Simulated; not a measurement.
## Run report: AlIn8Ga15N24 (charge +1), single-point calculation (part 1 of 3)

AlIn8Ga15N24 (defect cell, 48 atoms in the cell, total charge +1), computed with DFT PBE, scalar-relativistic, plane waves, PAW, spin-polarised.

The structure derives from a Materials Project entry.

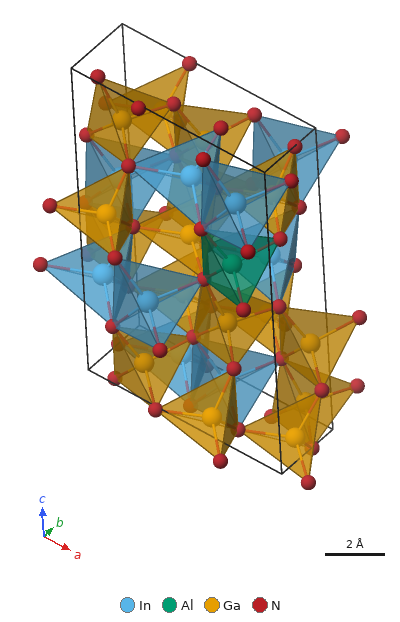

Fig. 1: The structure as given in the input (polyhedral view of the cell of the calculation, seen slightly off an axis; polyhedra are completed across the faces of the cell).

The input
```yaml
crystal:
  lattice:
    - [5.004341, 2.886521, 5.390303]
    - [5.004341, -2.886521, -5.390303]
    - [-5.004341, 8.659562, -5.390303]
  atoms:
    - { symbol: In, position: [0.8342602471, 0.0050654843, 0.8388299703] }
    - { symbol: In, position: [0.0837107172, 0.5043107894, 0.5900648178] }
    - { symbol: In, position: [0.3359511239, 0.0060114067, 0.3408154557] }
    - { symbol: In, position: [0.5844101686, 0.5049851533, 0.0897806189] }
    - { symbol: In, position: [0.5356220975, 0.2543158364, 0.7893421117] }
    - { symbol: In, position: [0.0350888912, 0.2551346717, 0.2900712699] }
    - { symbol: In, position: [0.7851555813, 0.7572015735, 0.5401763372] }
    - { symbol: In, position: [0.2851360854, 0.7551114492, 0.0403641981] }
    - { symbol: Al, position: [0.7496702817, 0.1741403764, 0.5838064149], spin: 0.2 }
    - { symbol: Ga, position: [0.5001256185, 0.6740787651, 0.8335474021] }
    - { symbol: Ga, position: [0.2502685786, 0.1738147218, 0.0834592278] }
    - { symbol: Ga, position: [0.0001133812, 0.6740724997, 0.3334225137] }
    - { symbol: Ga, position: [0.1583231428, 0.3328048527, 0.8327248983] }
    - { symbol: Ga, position: [0.4100123676, 0.8339900762, 0.5835195324] }
    - { symbol: Ga, position: [0.6597324917, 0.3331730528, 0.3345263912] }
    - { symbol: Ga, position: [0.9094419667, 0.8333472335, 0.0834594446] }
    - { symbol: Ga, position: [0.8709653988, 0.5819000197, 0.7945233286] }
    - { symbol: Ga, position: [0.1197306355, 0.0836901508, 0.5451542919] }
    - { symbol: Ga, position: [0.3710171979, 0.5832105431, 0.2951854852] }
    - { symbol: Ga, position: [0.620955447, 0.0833393734, 0.0450421425] }
    - { symbol: Ga, position: [0.2119478412, 0.9239395753, 0.795019213] }
    - { symbol: Ga, position: [0.4627962379, 0.4233367552, 0.5451214518] }
    - { symbol: Ga, position: [0.7120445837, 0.9251975193, 0.296190289] }
    - { symbol: Ga, position: [0.9618036609, 0.4238751644, 0.0449012878] }
    - { symbol: "N", position: [0.3466000371, 0.0003664187, 0.9869563806] }
    - { symbol: "N", position: [0.844204569, 0.0061004075, 0.4893862475], spin: 0.2 }
    - { symbol: "N", position: [0.5965844779, 0.5006704844, 0.737207497] }
    - { symbol: "N", position: [0.0965096386, 0.500539958, 0.236947969] }
    - { symbol: "N", position: [0.9864233204, 0.6401602409, 0.9867673898] }
    - { symbol: "N", position: [0.2369851872, 0.14030313, 0.7369300552] }
    - { symbol: "N", position: [0.4867754327, 0.640179778, 0.4871516807] }
    - { symbol: "N", position: [0.7365321199, 0.1407863776, 0.2371007385] }
    - { symbol: "N", position: [0.9523960405, 0.3842739528, 0.7056141708], spin: 0.2 }
    - { symbol: "N", position: [0.7080460809, 0.8907975382, 0.9579550528] }
    - { symbol: "N", position: [0.4580832103, 0.3899929492, 0.2088967556] }
    - { symbol: "N", position: [0.2072026089, 0.8907573283, 0.4585684223] }
    - { symbol: "N", position: [0.0678404141, 0.2500752515, 0.9581401111] }
    - { symbol: "N", position: [0.3178041497, 0.7502002784, 0.7079893593] }
    - { symbol: "N", position: [0.5731755925, 0.2491084922, 0.4619168831], spin: 0.2 }
    - { symbol: "N", position: [0.8177071379, 0.7510974799, 0.2087120642] }
    - { symbol: "N", position: [0.6945780297, 0.3023056186, 0.9968273475] }
    - { symbol: "N", position: [0.1950874374, 0.3025132971, 0.4972301796] }
    - { symbol: "N", position: [0.9448443399, 0.8017045205, 0.7469048041] }
    - { symbol: "N", position: [0.4448942339, 0.8025518425, 0.2476387821] }
    - { symbol: "N", position: [0.6299584928, 0.0542824196, 0.6768212557], spin: 0.2 }
    - { symbol: "N", position: [0.3768105325, 0.5522348876, 0.9297521325] }
    - { symbol: "N", position: [0.128261662, 0.0524170198, 0.1805484973] }
    - { symbol: "N", position: [0.8773266277, 0.5534017267, 0.4304896113] }
magnetization:
  spin_polarized: true
total_charge: 1
basis:
  ecutwfc: 420
  fft_grid_basis: typed
kpoints:
  mp_grid: { grid: [2, 2, 2] }
hamiltonian:
  xc: pbe
  pseudopotentials: { kind: paw }
scf:
  occupations: { method: gaussian, width: 0.05 }
output:
  forces: true
  stress: false
  eigenvalues: true
  bader: true
  write_density: true
  volumetric_format: npy
  populations: true
```

Run on 8 threads of Arm Neoverse N1, 98 GiB of memory available, shared host.

Run as:
```bash
dft run input.yaml --threads 8 --pin off --max-ram 16384MiB --backend cpu --events-out ev --progress --plain --runs-dir out
```

Output
```
Engine: dft, aarch64-unknown-linux-gnu
Pseudopotentials: kind: paw
Pseudopotential: In, paw, valence charge 13, recommended cutoff 420 eV (normal), In.paw
Pseudopotential: Al, paw, valence charge 3, recommended cutoff 420 eV (normal), Al.paw
Pseudopotential: Ga, paw, valence charge 13, recommended cutoff 420 eV (normal), Ga.paw
Pseudopotential: N, paw, valence charge 5, recommended cutoff 420 eV (normal), N.paw
Functional definition: PBE
  parameter kappa = 0.804
  parameter beta = 0.06672455060314922
  exchange = pbe_x(kappa = kappa, mu = beta*pi^2/3)
  correlation = pbe_c(beta = beta)
Crystal: 48 atoms, lattice volume = 622.909 Å³
Basis set: ecut = 420 eV, 12117 PW (Γ), exchange–correlation on 108×108×160 points (8 copies of the dense FFT grid, shifted against one another)
Bands: 259, of which v1, the nominal top of the filled ones, is band 211 counted from 1 (210 counted from 0)
Symmetry: 1 space group operations
Space group: P1 (ITA 1), of the structure as read, at distance tolerance 8.5e-5 Å
Magnetic group: BNS 1.1 (UNI 1), of the structure as read, at distance tolerance 8.5e-5 Å
k-points: 8
Non-local potential: In, projectors of the file, l = 0: 2, l = 1: 2, l = 2: 2, l = 3: 2
Non-local potential: Al, projectors of the file, l = 0: 2, l = 1: 2, l = 2: 1
Non-local potential: Ga, projectors of the file, l = 0: 2, l = 1: 2, l = 2: 3, l = 3: 1
Non-local potential: N, projectors of the file, l = 0: 2, l = 1: 2, l = 2: 1
PAW form: soft (Blöchl's): semilocal exchange-correlation on the pseudo side does not see the compensation charge
PAW one-centre angular grid: In, 590 points (default); XC on 64 Gauss nodes
PAW one-centre angular grid: Al, 110 points (default); XC on 64 Gauss nodes
PAW one-centre angular grid: Ga, 590 points (default); XC on 64 Gauss nodes
PAW one-centre angular grid: N, 110 points (default); XC on 64 Gauss nodes
Initial density: superposition of atomic densities (chi_scale 0.1, normalization cell, long waves kept (reshape's long-wave potential 0.09 eV rms))
Starting moments: Σ|m| = 1 μB on 5 of 48 sites
Initial wavefunctions: pseudopotential atomic-orbital guess
Functional: x = pbe(κ = 0.804, μ = 0.2195149727645171), c = pbe(β = 0.06672455060314922)
SCF iter   1: F=—  HF=-111319.621994 eV  |F-HF|=—  |Δ(HF+E_count)|=         —  Δρ=4.79e-2 (↑4.64e-2 ↓4.79e-2)  dr2=5.62e1  dr2_m=6.01e-2  M=0.140 μB ∫|m|=0.298 μB  β_m=0.30  ethr=3.10e-3  ⟨swp⟩=6.0  Hψ=14560  notcnv=0  defer=15
preconditioner: auto → Kerker (q_TF=auto, 2.556 Å⁻¹)  [metal: Δε(μ)=0.034 eV  Ē_g=16.069 eV  σ=0.050 eV  W_gap=0.36  n_scr=176 (ndim 8)  ℏωp=30.5 eV  f_vac=0.000  D(μ)=6.28/eV (n_scr^D=28)]
spin=Collinear: Kerker preconditioning applied to the charge; magnetization (m = ρ↑ − ρ↓) channel mixes plain (no charge-response kernel on spin).
SCF iter   2: F=—  HF=-111309.826709 eV  |F-HF|=—  |Δ(HF+E_count)|=    9.80e0  Δρ=2.98e-2 (↑2.89e-2 ↓2.98e-2)  dr2=2.10e1  dr2_m=3.39e-2  M=0.107 μB ∫|m|=0.242 μB  β_m=0.30  ethr=3.10e-3  ⟨swp⟩=2.0  Hψ=5696  notcnv=0  defer=682
SCF iter   3: F=—  HF=-111304.777495 eV  |F-HF|=—  |Δ(HF+E_count)|=    5.05e0  Δρ=1.35e-2 (↑1.35e-2 ↓1.31e-2)  dr2=2.79e0  dr2_m=2.01e-2  M=0.080 μB ∫|m|=0.198 μB  β_m=0.30  ethr=3.10e-3  ⟨swp⟩=2.4  Hψ=7135  notcnv=0  defer=682
SCF iter   4: F=—  HF=-111304.306690 eV  |F-HF|=—  |Δ(HF+E_count)|=   4.71e-1  Δρ=3.68e-3 (↑3.68e-3 ↓3.67e-3)  dr2=2.84e-1  dr2_m=1.16e-2  M=0.061 μB ∫|m|=0.158 μB  β_m=0.30  ethr=6.63e-4  ⟨swp⟩=3.0  Hψ=7981  notcnv=0  defer=682
SCF iter   5: F=—  HF=-111304.357490 eV  |F-HF|=—  |Δ(HF+E_count)|=   5.08e-2  Δρ=3.30e-3 (↑3.21e-3 ↓3.30e-3)  dr2=1.60e-1  dr2_m=6.91e-3  M=0.048 μB ∫|m|=0.130 μB  β_m=0.30  ethr=6.75e-5  ⟨swp⟩=1.1  Hψ=3467  notcnv=0  defer=682
SCF iter   6: F=—  HF=-111304.425522 eV  |F-HF|=—  |Δ(HF+E_count)|=   6.80e-2  Δρ=1.15e-3 (↑1.15e-3 ↓1.05e-3)  dr2=1.33e-2  dr2_m=4.21e-3  M=0.037 μB ∫|m|=0.105 μB  β_m=0.30  ethr=3.81e-5  ⟨swp⟩=2.7  Hψ=6809  notcnv=0  defer=682
SCF iter   7: F=—  HF=-111304.430946 eV  |F-HF|=—  |Δ(HF+E_count)|=   5.42e-3  Δρ=8.29e-4 (↑8.14e-4 ↓8.29e-4)  dr2=6.23e-3  dr2_m=2.55e-3  M=0.029 μB ∫|m|=0.086 μB  β_m=0.30  ethr=3.17e-6  ⟨swp⟩=2.4  Hψ=5883  notcnv=0  defer=682
Mixer restart at iter 7: flushing history
spin-set hold released at iteration 7 (site moments contracting): the magnetisation degrees of freedom join the quasi-Newton model from the next iteration; the mixer history was flushed
SCF iter   8: F=—  HF=-111304.433451 eV  |F-HF|=—  |Δ(HF+E_count)|=   2.50e-3  Δρ=6.42e-4 (↑6.27e-4 ↓6.42e-4)  dr2=4.39e-3  dr2_m=1.56e-3  M=0.024 μB ∫|m|=0.072 μB  β_m=0.65  ethr=1.48e-6  ⟨swp⟩=1.0  Hψ=3462  notcnv=0  defer=682
SCF iter   9: F=—  HF=-111304.437631 eV  |F-HF|=—  |Δ(HF+E_count)|=   4.18e-3  Δρ=1.18e-4 (↑1.12e-4 ↓1.18e-4)  dr2=9.91e-4  dr2_m=3.22e-5  M=0.006 μB ∫|m|=0.018 μB  β_m=0.82  ethr=1.04e-6  ⟨swp⟩=2.0  Hψ=6686  notcnv=0  defer=682
SCF iter  10: F=—  HF=-111304.437811 eV  |F-HF|=—  |Δ(HF+E_count)|=   1.80e-4  Δρ=5.97e-5 (↑5.97e-5 ↓5.20e-5)  dr2=2.59e-4  dr2_m=1.95e-6  M=0.000 μB ∫|m|=0.003 μB  β_m=0.87  ethr=2.35e-7  ⟨swp⟩=2.0  Hψ=5767  notcnv=0  defer=682
SCF iter  11: F=—  HF=-111304.437796 eV  |F-HF|=—  |Δ(HF+E_count)|=   1.50e-5  Δρ=4.79e-5 (↑3.69e-5 ↓4.79e-5)  dr2=1.25e-4  dr2_m=1.39e-6  M=-0.001 μB ∫|m|=0.003 μB  β_m=0.80  ethr=6.14e-8  ⟨swp⟩=2.0  Hψ=6466  notcnv=0  defer=682
SCF iter  12: F=—  HF=-111304.437779 eV  |F-HF|=—  |Δ(HF+E_count)|=   1.70e-5  Δρ=1.72e-5 (↑1.72e-5 ↓1.38e-5)  dr2=1.58e-5  dr2_m=6.69e-7  M=-0.001 μB ∫|m|=0.003 μB  β_m=0.90  ethr=2.98e-8  ⟨swp⟩=2.0  Hψ=6067  notcnv=0  defer=682
SCF iter  13: F=—  HF=-111304.437857 eV  |F-HF|=—  |Δ(HF+E_count)|=   7.80e-5  Δρ=9.83e-6 (↑9.58e-6 ↓9.83e-6)  dr2=6.20e-6  dr2_m=5.60e-8  M=-0.000 μB ∫|m|=0.001 μB  β_m=0.79  ethr=3.74e-9  ⟨swp⟩=2.0  Hψ=7296  notcnv=0  defer=682
SCF iter  14: F=—  HF=-111304.437855 eV  |F-HF|=—  |Δ(HF+E_count)|=   1.15e-6  Δρ=5.66e-6 (↑5.66e-6 ↓5.63e-6)  dr2=1.64e-6  dr2_m=9.91e-9  M=-0.000 μB ∫|m|=0.000 μB  β_m=0.89  ethr=1.47e-9  ⟨swp⟩=2.0  Hψ=6709  notcnv=0  defer=682
SCF iter  15: F=—  HF=-111304.437856 eV  |F-HF|=—  |Δ(HF+E_count)|=   9.77e-8  Δρ=2.10e-6 (↑1.93e-6 ↓2.10e-6)  dr2=1.38e-7  dr2_m=5.67e-9  M=0.000 μB ∫|m|=0.000 μB  β_m=0.94  ethr=3.90e-10  ⟨swp⟩=2.0  Hψ=4605  notcnv=0  defer=682
SCF iter  16: F=—  HF=-111304.437856 eV  |F-HF|=—  |Δ(HF+E_count)|=   3.65e-8  Δρ=1.47e-6 (↑1.47e-6 ↓1.29e-6)  dr2=9.49e-8  dr2_m=1.12e-9  M=0.000 μB ∫|m|=0.000 μB  β_m=0.88  ethr=2.38e-11  ⟨swp⟩=11.8  Hψ=20642  notcnv=0
SCF iter  17: F=—  HF=-111304.437856 eV  |F-HF|=—  |Δ(HF+E_count)|=   8.11e-9  Δρ=8.08e-7 (↑6.68e-7 ↓8.08e-7)  dr2=1.61e-8  dr2_m=5.09e-10  M=0.000 μB ∫|m|=0.000 μB  β_m=0.85  ethr=2.25e-11  ⟨swp⟩=3.0  Hψ=10836  notcnv=0
SCF iter  18: F=-111304.437856 eV  HF=-111304.437856 eV  |F-HF|=5.05e-9  |Δ(HF+E_count)|=   2.14e-9  Δρ=2.81e-7 (↑2.81e-7 ↓2.79e-7)  dr2=6.01e-9  dr2_m=9.99e-11  M=0.000 μB ∫|m|=0.000 μB  ethr=3.83e-12  ⟨swp⟩=2.2  Hψ=7624  notcnv=0
SCF 1 converged in 18 iterations: F = -111304.437856 eV  dr2 = 6.01e-9
  greatest PAW one-centre occupation: 0.995 electrons in one spin orbital (limit 2), on the Ga atom at site 14 (counted from 0), in its partial waves of l = 2
```

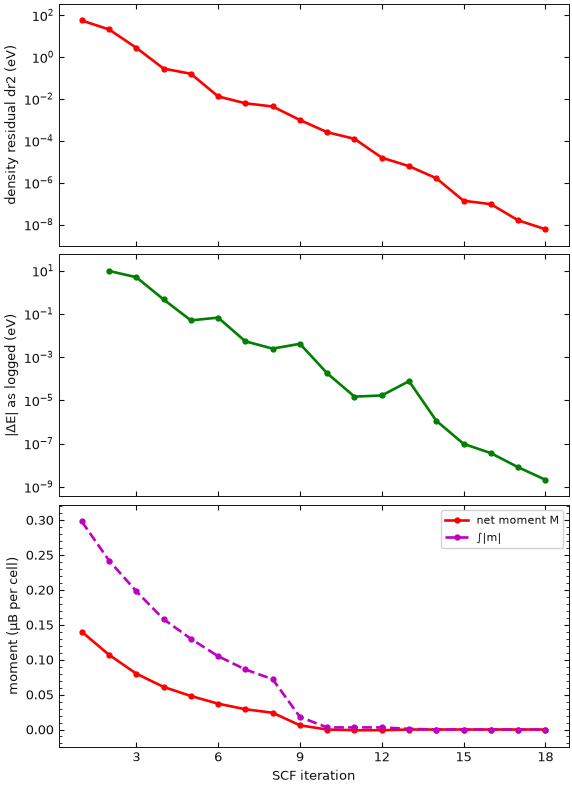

Fig. 2: Convergence of the self-consistent field: density residual dr2, size of the energy change and magnetic moment against the SCF iteration. The residual falls at every step. The net moment goes from 0.1 to 0.0 μB per cell, and ∫|m| falls to zero.

```
WARN: the starting moments were not kept: the SCF closed with an absolute magnetisation of 3.6e-5 μB, where they sum to 1 μB in size (5 sites). That is at most 0.1 of that sum. Measured as dr2_m measures the in/out step, that magnetisation stands 5.2e-11 eV from none, at or under the dr2_threshold of 1.0e-7 eV: it is no larger than a step whose dr2_m would equal this threshold. The system may hold no moment; this SCF shows only that its start led to no more than that. To try another start: raise the starting moments (crystal.atoms[].spin, magnetization.per_species, magnetization.initial_magnetization, or on a non-collinear deck that types none of these the spinor_matrix: blocks that start its atoms; where the total moment is fixed, keep their sum and leave initial_magnetization as it is; typed ones take the place of any that the run laid by itself, positive ones on a crystal's lanthanoids without a Hubbard term where scf.initial_density.shell_occupations: [] is typed) or, if the notice of its spin-set hold's release reads "site moments contracting" or "site moments show no strong build", lengthen the hold (scf.mixing.spin_hold: { on: { confirm: 4 } }). Each may lead to a state that holds a moment. A second SCF, from the converged charge density, with the starting moments and any scf.initial_density.shell_occupations laid on it anew, would have followed, and was not run: the deck does not ask for one (magnetization.retry_lost_moments is false, the default). To let it run, set magnetization.retry_lost_moments: true and run the deck again, where that key's refused combinations let it; where memory then withholds it, that run's warning says so.
SCF converged after 18 iterations
Magnetization: 0.0000 μB (210.5000 up, 210.5000 down)
Absolute magnetization: 0.0000 μB (∫|ρ↑−ρ↓|, with the PAW one-centre terms)
Spin contamination: 0.0000 ħ² per cell (⟨S²⟩ above its minimum at these occupations)
```

Timing: the run behind this (48 atoms in its input) needed 3.7 min on 8 threads of Arm Neoverse N1. The machine was shared with other jobs. The program was a development build.
